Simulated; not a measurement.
# Ta20AlF2: geometry relaxation (part 1 of 3)

System: Ta20AlF2 (slab, 23 atoms in the cell).
Method: DFT PBE, scalar-relativistic, plane waves, PAW, no spin polarisation.

The structure derives from an entry of the Crystallography Open Database. The input holds or restrains some coordinates. Forces given for the steps count only the free coordinates. It belongs to a series of runs on one base structure; here: AlF2 put at a top Ta site.

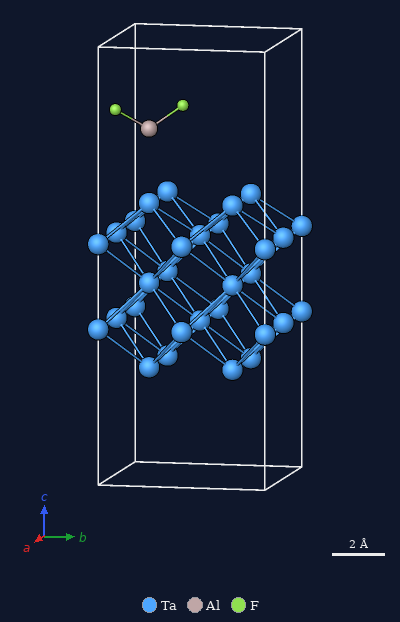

Figure 1. The input geometry (ball-and-stick view of the cell of the calculation, with the vacuum cut short, seen slightly off an axis). An atom can appear more than once, as a periodic image.

Input file
```yaml
crystal:
  lattice:
    - [6.6375792803, 0.0, 0.0]
    - [0.0, 6.6375792803, 0.0]
    - [0.0, 0.0, 26.4675792803]
  atoms:
    - { symbol: Ta, position: [0.25, 0.75, 0.3211476165] }
    - { symbol: Ta, position: [0.25, 0.25, 0.3211476165] }
    - { symbol: Ta, position: [0.75, 0.75, 0.3211476165] }
    - { symbol: Ta, position: [0.75, 0.25, 0.3211476165] }
    - { symbol: Ta, position: [0.5, 0.5, 0.3838429919] }
    - { symbol: Ta, position: [0.5, 0.0, 0.3838429919] }
    - { symbol: Ta, position: [0.0, 0.5, 0.3838429919] }
    - { symbol: Ta, position: [0.0, 0.0, 0.3838429919] }
    - { symbol: Ta, position: [0.75, 0.25, 0.4465350299] }
    - { symbol: Ta, position: [0.75, 0.75, 0.4465350299] }
    - { symbol: Ta, position: [0.25, 0.25, 0.4465350299] }
    - { symbol: Ta, position: [0.25, 0.75, 0.4465350299] }
    - { symbol: Ta, position: [0.0, 0.0, 0.5103912668] }
    - { symbol: Ta, position: [0.0, 0.5, 0.5103912668] }
    - { symbol: Ta, position: [0.5, 0.0, 0.5103912668] }
    - { symbol: Ta, position: [0.5, 0.5, 0.5103912668] }
    - { symbol: Ta, position: [0.25, 0.75, 0.5647194041] }
    - { symbol: Ta, position: [0.25, 0.25, 0.5647194041] }
    - { symbol: Ta, position: [0.75, 0.75, 0.5647194041] }
    - { symbol: Ta, position: [0.75, 0.25, 0.5647194041] }
    - { symbol: Al, position: [0.75, 0.25, 0.6750430559] }
    - { symbol: F, position: [0.6205639067, 0.4236533747, 0.7064021761] }
    - { symbol: F, position: [0.8794360933, 0.0763466253, 0.7064021761] }
basis:
  ecutwfc: 420
kpoints:
  mp_grid: { grid: [5, 5, 1] }
hamiltonian:
  xc: pbe
scf:
  occupations: { method: gaussian, width: 0.1 }
output:
  forces: true
  eigenvalues: true
relax:
  adjacent_minimum: "off"
  f_tol: 0.03
  max_steps: 70
  constraints: [{ sites: [0, 1, 2, 3, 4, 5, 6, 7] }]
efield:
  axis: 3
  dipole_correction: true
  ramp_width: 0.04
```

Run as:
```bash
dft run input.yaml --threads 4 --pin off --max-ram 10240MiB --backend cpu --events-out ev --progress --plain --runs-dir out
```

The program's output
```
Engine: dft, aarch64-unknown-linux-gnu
Pseudopotentials: kind: paw
Pseudopotential: Ta, paw, valence charge 13, recommended cutoff 420 eV (normal), Ta.paw
Pseudopotential: Al, paw, valence charge 3, recommended cutoff 420 eV (normal), Al.paw
Pseudopotential: F, paw, valence charge 7, recommended cutoff 420 eV (normal), F.paw
Functional definition: PBE
  parameter kappa = 0.804
  parameter beta = 0.06672455060314922
  exchange = pbe_x(kappa = kappa, mu = beta*pi^2/3)
  correlation = pbe_c(beta = beta)
Crystal: 23 atoms, lattice volume = 1166.094 Å³
Basis set: ecut = 420 eV, 22785 PW (Γ), exchange–correlation on 90×90×360 points (8 copies of the dense FFT grid, shifted against one another)
Bands: 167, of which v1, the nominal top of the filled ones, is band 139 counted from 1 (138 counted from 0)
Symmetry: 2 space group operations
Space group: P2 (ITA 3), of the structure as read, at distance tolerance 1.1e-4 Å
k-points: 13 of 25
Non-local potential: Ta, projectors of the file, l = 0: 3, l = 1: 2, l = 2: 2, l = 3: 1
Non-local potential: Al, projectors of the file, l = 0: 2, l = 1: 2, l = 2: 1
Non-local potential: F, projectors of the file, l = 0: 2, l = 1: 2, l = 2: 1
PAW form: soft (Blöchl's): semilocal exchange-correlation on the pseudo side does not see the compensation charge
PAW one-centre angular grid: Ta, 590 points (default); XC on 64 Gauss nodes
PAW one-centre angular grid: Al, 110 points (default); XC on 64 Gauss nodes
PAW one-centre angular grid: F, 110 points (default); XC on 64 Gauss nodes
Initial density: superposition of atomic densities (neutral atoms: chi_scale 0, normalization atom), corrected by the library's trained network
Initial wavefunctions: pseudopotential atomic-orbital guess
Functional: x = pbe(κ = 0.804, μ = 0.2195149727645171), c = pbe(β = 0.06672455060314922)
SCF iter   1: F=—  HF=-200787.748857 eV  |F-HF|=—  |Δ(HF+E_count)|=         —  Δρ=7.76e-3  dr2=8.59e0  ethr=1.77e-3  p=-0.400 e·Å  D=-6.21e-2 V/Å  ΔV_dip=1.64 eV  dr2_dipole=2.02e-3  V_vac-E_F(+/−)=5.75/4.11 eV  ⟨swp⟩=9.8  Hψ=10055  notcnv=0
efield: sawtooth ramp at fractional position 0.9938 (placed from the atoms, in the widest stretch of the axis that holds none; the zero of the levels goes with the place), width 0.0400; the density the first Hamiltonian is built on has a dipole p = -0.400 e·Å; the dipole correction subtracts the counter field D = -6.21e-2 V/Å, which shifts the + side's vacuum level by +1.64 eV against the − side's; the planar-averaged density in the ramp window peaks in size at 5.6e-5 e/Å³
preconditioner: auto → LDOS  [metal: Δε(μ)=0.052 eV  Ē_g=3.808 eV  σ=0.100 eV  W_gap=0.28  n_scr=206 (ndim 8)  ℏωp=11.6 eV  f_vac=0.560  D(μ)=17.10/eV (n_scr^D=84)  β→1.0]
SCF iter   2: F=—  HF=-200787.596978 eV  |F-HF|=—  |Δ(HF+E_count)|=   1.52e-1  Δρ=6.47e-3  dr2=6.23e0  ethr=1.77e-3  p=-0.465 e·Å  D=-7.21e-2 V/Å  ΔV_dip=1.91 eV  dr2_dipole=1.32e-2  V_vac-E_F(+/−)=5.80/3.89 eV  ⟨swp⟩=3.1  Hψ=3216  notcnv=0  defer=202
SCF iter   3: F=—  HF=-200787.334048 eV  |F-HF|=—  |Δ(HF+E_count)|=   2.63e-1  Δρ=1.52e-3  dr2=1.46e-1  ethr=1.77e-3  p=-0.496 e·Å  D=-7.70e-2 V/Å  ΔV_dip=2.04 eV  dr2_dipole=1.31e-2  V_vac-E_F(+/−)=6.01/3.98 eV  ⟨swp⟩=2.4  Hψ=2645  notcnv=0  defer=202
SCF iter   4: F=—  HF=-200787.319428 eV  |F-HF|=—  |Δ(HF+E_count)|=   1.46e-2  Δρ=1.07e-3  dr2=1.42e-2  ethr=5.25e-5  p=-0.477 e·Å  D=-7.40e-2 V/Å  ΔV_dip=1.96 eV  dr2_dipole=5.37e-4  V_vac-E_F(+/−)=5.96/4.00 eV  ⟨swp⟩=3.0  Hψ=3435  notcnv=0  defer=198
SCF iter   5: F=—  HF=-200787.317044 eV  |F-HF|=—  |Δ(HF+E_count)|=   2.38e-3  Δρ=2.25e-4  dr2=2.90e-3  ethr=5.12e-6  p=-0.482 e·Å  D=-7.48e-2 V/Å  ΔV_dip=1.98 eV  dr2_dipole=2.75e-5  V_vac-E_F(+/−)=5.99/4.01 eV  ⟨swp⟩=3.0  Hψ=3477  notcnv=0  defer=193
SCF iter   6: F=—  HF=-200787.317033 eV  |F-HF|=—  |Δ(HF+E_count)|=   1.09e-5  Δρ=7.66e-5  dr2=1.71e-4  ethr=1.05e-6  p=-0.482 e·Å  D=-7.48e-2 V/Å  ΔV_dip=1.98 eV  dr2_dipole=2.56e-6  V_vac-E_F(+/−)=6.00/4.02 eV  ⟨swp⟩=2.0  Hψ=2667  notcnv=0  defer=193
SCF iter   7: F=-200787.317062 eV  HF=-200787.317066 eV  |F-HF|=3.89e-6  |Δ(HF+E_count)|=   3.28e-5  Δρ=2.69e-5  dr2=1.57e-5  ethr=8.12e-9  p=-0.480 e·Å  D=-7.45e-2 V/Å  ΔV_dip=1.97 eV  dr2_dipole=1.35e-7  V_vac-E_F(+/−)=6.00/4.03 eV  ⟨swp⟩=16.5  Hψ=12884  notcnv=0
SCF 1 converged in 7 iterations: F = -200787.317062 eV  dr2 = 1.57e-5
  greatest PAW one-centre occupation: 1.000 electrons in one spin orbital (limit 2), on the Ta atom at site 14 (counted from 0), in its partial waves of l = 0
relax step   1: F+E_penalty+E_count = -200787.31706216 eV  Δ(F+E_penalty+E_count) = +0.000e0 eV  max|allowed force component| = 7.328e-1 eV/Å  Δτ_max = 0.0000 Å  (7 SCF iters, dr2 threshold 2.25e-5 eV, accepted)
Initial density: handed on by an earlier stage of this run
Initial wavefunctions: those handed on with the density
iter 1 solved again at ethr=8.88e-4 eV; its pass at ethr=3.10e-3 eV (dr2=2.46e0 eV) is discarded
SCF iter   1: F=—  HF=-200787.232919 eV  |F-HF|=—  |Δ(HF+E_count)|=         —  Δρ=7.69e-3  dr2=2.53e0  ethr=8.88e-4  p=-0.480 e·Å  D=-7.45e-2 V/Å  ΔV_dip=1.97 eV  dr2_dipole=1.03e-1  V_vac-E_F(+/−)=5.96/3.99 eV  ⟨swp⟩=1.3  Hψ=8006  notcnv=0  defer=155
efield: sawtooth ramp at fractional position 0.9938 (handed on by an earlier solve), width 0.0400; the density the first Hamiltonian is built on has a dipole p = -0.480 e·Å; the dipole correction subtracts the counter field D = -7.45e-2 V/Å, which shifts the + side's vacuum level by +1.97 eV against the − side's; the planar-averaged density in the ramp window peaks in size at 3.3e-6 e/Å³
preconditioner: auto → LDOS  [metal: Δε(μ)=0.031 eV  Ē_g=3.665 eV  σ=0.100 eV  W_gap=0.17  n_scr=206 (ndim 8)  ℏωp=11.6 eV  f_vac=0.560  D(μ)=15.44/eV (n_scr^D=84)  β→1.0]
SCF iter   2: F=—  HF=-200787.088274 eV  |F-HF|=—  |Δ(HF+E_count)|=   1.45e-1  Δρ=3.69e-3  dr2=9.87e-1  ethr=8.88e-4  p=-0.490 e·Å  D=-7.61e-2 V/Å  ΔV_dip=2.01 eV  dr2_dipole=7.63e-2  V_vac-E_F(+/−)=6.04/4.03 eV  ⟨swp⟩=3.9  Hψ=3082  notcnv=0  defer=155
SCF iter   3: F=—  HF=-200787.012301 eV  |F-HF|=—  |Δ(HF+E_count)|=   7.60e-2  Δρ=1.13e-3  dr2=7.43e-2  ethr=3.56e-4  p=-0.483 e·Å  D=-7.49e-2 V/Å  ΔV_dip=1.98 eV  dr2_dipole=6.80e-3  V_vac-E_F(+/−)=6.00/4.01 eV  ⟨swp⟩=2.1  Hψ=3410  notcnv=0  defer=176
SCF iter   4: F=—  HF=-200787.007127 eV  |F-HF|=—  |Δ(HF+E_count)|=   5.17e-3  Δρ=5.29e-4  dr2=3.91e-3  ethr=2.68e-5  p=-0.498 e·Å  D=-7.73e-2 V/Å  ΔV_dip=2.05 eV  dr2_dipole=1.16e-4  V_vac-E_F(+/−)=6.06/4.02 eV  ⟨swp⟩=3.0  Hψ=2891  notcnv=0  defer=176
SCF iter   5: F=—  HF=-200787.006251 eV  |F-HF|=—  |Δ(HF+E_count)|=   8.76e-4  Δρ=1.34e-4  dr2=2.11e-4  ethr=1.41e-6  p=-0.495 e·Å  D=-7.69e-2 V/Å  ΔV_dip=2.03 eV  dr2_dipole=9.77e-6  V_vac-E_F(+/−)=6.05/4.02 eV  ⟨swp⟩=3.0  Hψ=3336  notcnv=0  defer=177
SCF iter   6: F=—  HF=-200787.006262 eV  |F-HF|=—  |Δ(HF+E_count)|=   1.05e-5  Δρ=3.16e-5  dr2=3.40e-5  ethr=7.63e-8  p=-0.496 e·Å  D=-7.70e-2 V/Å  ΔV_dip=2.04 eV  dr2_dipole=4.24e-6  V_vac-E_F(+/−)=6.05/4.02 eV  ⟨swp⟩=3.0  Hψ=3498  notcnv=0  defer=179
SCF iter   7: F=-200787.006273 eV  HF=-200787.006272 eV  |F-HF|=5.06e-7  |Δ(HF+E_count)|=   1.04e-5  Δρ=1.18e-5  dr2=1.83e-6  ethr=1.21e-8  p=-0.496 e·Å  D=-7.70e-2 V/Å  ΔV_dip=2.04 eV  dr2_dipole=5.35e-8  V_vac-E_F(+/−)=6.05/4.02 eV  ⟨swp⟩=16.8  Hψ=9924  notcnv=0
SCF 2 converged in 7 iterations: F = -200787.006273 eV  dr2 = 1.83e-6
[... from here on the iterations of each SCF are left out, up to the last one ...]
relax step   2: F+E_penalty+E_count = -200787.00627274 eV  Δ(F+E_penalty+E_count) = +3.108e-1 eV  max|allowed force component| = 2.888e0 eV/Å  Δτ_max = 0.1944 Å  (7 SCF iters, dr2 threshold 3.36e-5 eV, rejected (line search))
efield: sawtooth ramp at fractional position 0.9938 (handed on by an earlier solve), width 0.0400; the density the first Hamiltonian is built on has a dipole p = -0.496 e·Å; the dipole correction subtracts the counter field D = -7.70e-2 V/Å, which shifts the + side's vacuum level by +2.04 eV against the − side's; the planar-averaged density in the ramp window peaks in size at 3.1e-6 e/Å³
preconditioner: auto → LDOS  [metal: Δε(μ)=0.051 eV  Ē_g=3.721 eV  σ=0.100 eV  W_gap=0.28  n_scr=206 (ndim 8)  ℏωp=11.6 eV  f_vac=0.561  D(μ)=15.80/eV (n_scr^D=84)  β→1.0]
SCF 3 converged in 10 iterations: F = -200787.347926 eV  dr2 = 2.01e-10
relax step   3: F+E_penalty+E_count = -200787.34792563 eV  Δ(F+E_penalty+E_count) = -3.086e-2 eV  max|allowed force component| = 4.071e-1 eV/Å  Δτ_max = 0.0946 Å  (10 SCF iters, accepted)
efield: sawtooth ramp at fractional position 0.9938 (handed on by an earlier solve), width 0.0400; the density the first Hamiltonian is built on has a dipole p = -0.498 e·Å; the dipole correction subtracts the counter field D = -7.73e-2 V/Å, which shifts the + side's vacuum level by +2.05 eV against the − side's; the planar-averaged density in the ramp window peaks in size at 3.5e-6 e/Å³
preconditioner: auto → LDOS  [metal: Δε(μ)=0.043 eV  Ē_g=3.702 eV  σ=0.100 eV  W_gap=0.24  n_scr=206 (ndim 8)  ℏωp=11.6 eV  f_vac=0.560  D(μ)=15.49/eV (n_scr^D=84)  β→1.0]
SCF 4 converged in 5 iterations: F = -200787.358416 eV  dr2 = 1.52e-6
relax step   4: F+E_penalty+E_count = -200787.35841649 eV  Δ(F+E_penalty+E_count) = -1.049e-2 eV  max|allowed force component| = 8.378e-2 eV/Å  Δτ_max = 0.0514 Å  (5 SCF iters, dr2 threshold 1.04e-5 eV, accepted)
efield: sawtooth ramp at fractional position 0.9938 (handed on by an earlier solve), width 0.0400; the density the first Hamiltonian is built on has a dipole p = -0.503 e·Å; the dipole correction subtracts the counter field D = -7.80e-2 V/Å, which shifts the + side's vacuum level by +2.06 eV against the − side's; the planar-averaged density in the ramp window peaks in size at 3.3e-6 e/Å³
preconditioner: auto → LDOS  [metal: Δε(μ)=0.043 eV  Ē_g=3.702 eV  σ=0.100 eV  W_gap=0.24  n_scr=206 (ndim 8)  ℏωp=11.6 eV  f_vac=0.560  D(μ)=15.56/eV (n_scr^D=84)  β→1.0]
SCF 5 converged in 6 iterations: F = -200787.359137 eV  dr2 = 8.75e-8
relax step   5: F+E_penalty+E_count = -200787.35913699 eV  Δ(F+E_penalty+E_count) = -7.205e-4 eV  max|allowed force component| = 4.268e-2 eV/Å  Δτ_max = 0.0375 Å  (6 SCF iters, accepted)
efield: sawtooth ramp at fractional position 0.9938 (handed on by an earlier solve), width 0.0400; the density the first Hamiltonian is built on has a dipole p = -0.509 e·Å; the dipole correction subtracts the counter field D = -7.89e-2 V/Å, which shifts the + side's vacuum level by +2.09 eV against the − side's; the planar-averaged density in the ramp window peaks in size at 3.3e-6 e/Å³
preconditioner: auto → LDOS  [metal: Δε(μ)=0.041 eV  Ē_g=3.698 eV  σ=0.100 eV  W_gap=0.23  n_scr=206 (ndim 8)  ℏωp=11.6 eV  f_vac=0.560  D(μ)=15.52/eV (n_scr^D=84)  β→1.0]
SCF 6 converged in 7 iterations: F = -200787.359477 eV  dr2 = 6.45e-9
relax step   6: F+E_penalty+E_count = -200787.35947654 eV  Δ(F+E_penalty+E_count) = -3.395e-4 eV  max|allowed force component| = 3.793e-2 eV/Å  Δτ_max = 0.0525 Å  (7 SCF iters, accepted)
efield: sawtooth ramp at fractional position 0.9938 (handed on by an earlier solve), width 0.0400; the density the first Hamiltonian is built on has a dipole p = -0.515 e·Å; the dipole correction subtracts the counter field D = -7.99e-2 V/Å, which shifts the + side's vacuum level by +2.12 eV against the − side's; the planar-averaged density in the ramp window peaks in size at 3.3e-6 e/Å³
preconditioner: auto → LDOS  [metal: Δε(μ)=0.042 eV  Ē_g=3.697 eV  σ=0.100 eV  W_gap=0.24  n_scr=206 (ndim 8)  ℏωp=11.6 eV  f_vac=0.560  D(μ)=15.55/eV (n_scr^D=84)  β→1.0]
SCF 7 converged in 6 iterations: F = -200787.359672 eV  dr2 = 5.27e-8
relax step   7: F+E_penalty+E_count = -200787.35967223 eV  Δ(F+E_penalty+E_count) = -1.957e-4 eV  max|allowed force component| = 2.769e-2 eV/Å  Δτ_max = 0.0262 Å  (6 SCF iters, accepted)
SCF iter   1: F=—  HF=-200787.362327 eV  |F-HF|=—  |Δ(HF+E_count)|=         —  Δρ=6.81e-4  dr2=5.92e-3  ethr=2.20e-5  p=-0.516 e·Å  D=-8.01e-2 V/Å  ΔV_dip=2.12 eV  dr2_dipole=5.27e-5  V_vac-E_F(+/−)=6.15/4.03 eV  ⟨swp⟩=3.0  Hψ=3622  notcnv=0  defer=34
efield: sawtooth ramp at fractional position 0.9938 (handed on by an earlier solve), width 0.0400; the density the first Hamiltonian is built on has a dipole p = -0.516 e·Å; the dipole correction subtracts the counter field D = -8.01e-2 V/Å, which shifts the + side's vacuum level by +2.12 eV against the − side's; the planar-averaged density in the ramp window peaks in size at 3.3e-6 e/Å³
preconditioner: auto → LDOS  [metal: Δε(μ)=0.041 eV  Ē_g=3.696 eV  σ=0.100 eV  W_gap=0.23  n_scr=206 (ndim 8)  ℏωp=11.6 eV  f_vac=0.560  D(μ)=15.50/eV (n_scr^D=84)  β→1.0]
SCF iter   2: F=—  HF=-200787.360524 eV  |F-HF|=—  |Δ(HF+E_count)|=   1.80e-3  Δρ=3.18e-4  dr2=1.24e-3  ethr=2.14e-6  p=-0.517 e·Å  D=-8.03e-2 V/Å  ΔV_dip=2.12 eV  dr2_dipole=8.54e-6  V_vac-E_F(+/−)=6.15/4.03 eV  ⟨swp⟩=3.0  Hψ=3561  notcnv=0  defer=35
SCF iter   3: F=—  HF=-200787.360043 eV  |F-HF|=—  |Δ(HF+E_count)|=   4.81e-4  Δρ=4.12e-5  dr2=6.21e-5  ethr=4.46e-7  p=-0.517 e·Å  D=-8.02e-2 V/Å  ΔV_dip=2.12 eV  dr2_dipole=3.83e-6  V_vac-E_F(+/−)=6.15/4.03 eV  ⟨swp⟩=3.0  Hψ=2908  notcnv=0  defer=35
SCF iter   4: F=—  HF=-200787.359795 eV  |F-HF|=—  |Δ(HF+E_count)|=   2.48e-4  Δρ=1.78e-5  dr2=8.19e-6  ethr=2.24e-8  p=-0.517 e·Å  D=-8.02e-2 V/Å  ΔV_dip=2.12 eV  dr2_dipole=3.72e-7  V_vac-E_F(+/−)=6.15/4.03 eV  ⟨swp⟩=3.0  Hψ=3440  notcnv=0  defer=35
SCF iter   5: F=—  HF=-200787.359795 eV  |F-HF|=—  |Δ(HF+E_count)|=   4.58e-8  Δρ=3.16e-6  dr2=4.89e-7  ethr=2.96e-9  p=-0.517 e·Å  D=-8.02e-2 V/Å  ΔV_dip=2.12 eV  dr2_dipole=5.59e-9  V_vac-E_F(+/−)=6.15/4.03 eV  ⟨swp⟩=2.6  Hψ=2698  notcnv=0  defer=35
SCF iter   6: F=-200787.359795 eV  HF=-200787.359795 eV  |F-HF|=1.22e-8  |Δ(HF+E_count)|=   1.26e-8  Δρ=3.32e-6  dr2=8.73e-8  ethr=3.61e-11  p=-0.517 e·Å  D=-8.02e-2 V/Å  ΔV_dip=2.12 eV  dr2_dipole=6.14e-10  V_vac-E_F(+/−)=6.15/4.03 eV  ⟨swp⟩=14.0  Hψ=11301  notcnv=0
SCF 8 converged in 6 iterations: F = -200787.359795 eV  dr2 = 8.73e-8
relax step   8: F+E_penalty+E_count = -200787.35979507 eV  Δ(F+E_penalty+E_count) = -1.228e-4 eV  max|allowed force component| = 1.564e-2 eV/Å  Δτ_max = 0.0337 Å  (6 SCF iters, accepted)
```

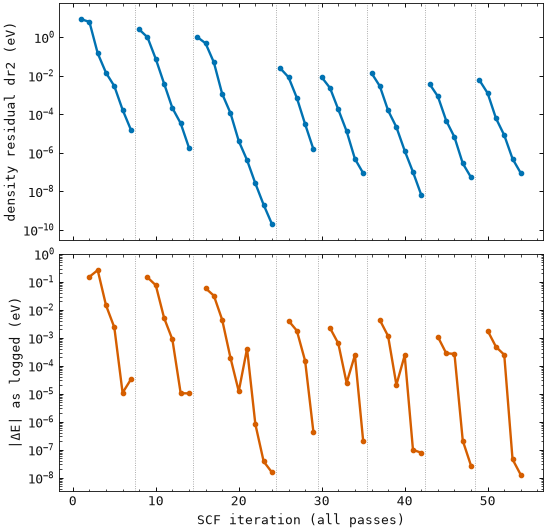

Figure 2. Convergence of the self-consistent field: density residual dr2 and size of the energy change against the SCF iteration. The dotted lines part the SCF passes of the relaxation: geometry steps, rejected trials and re-solves on a re-selected basis. The 8 passes take 5 to 10 iterations each, 54 in all.

Timing: the PBE relaxation behind this (23 atoms in its input) took 12 min on 4 threads of Arm Neoverse V2, with a peak memory of 4.5 GiB. The host was shared with other jobs. The program was a development build.
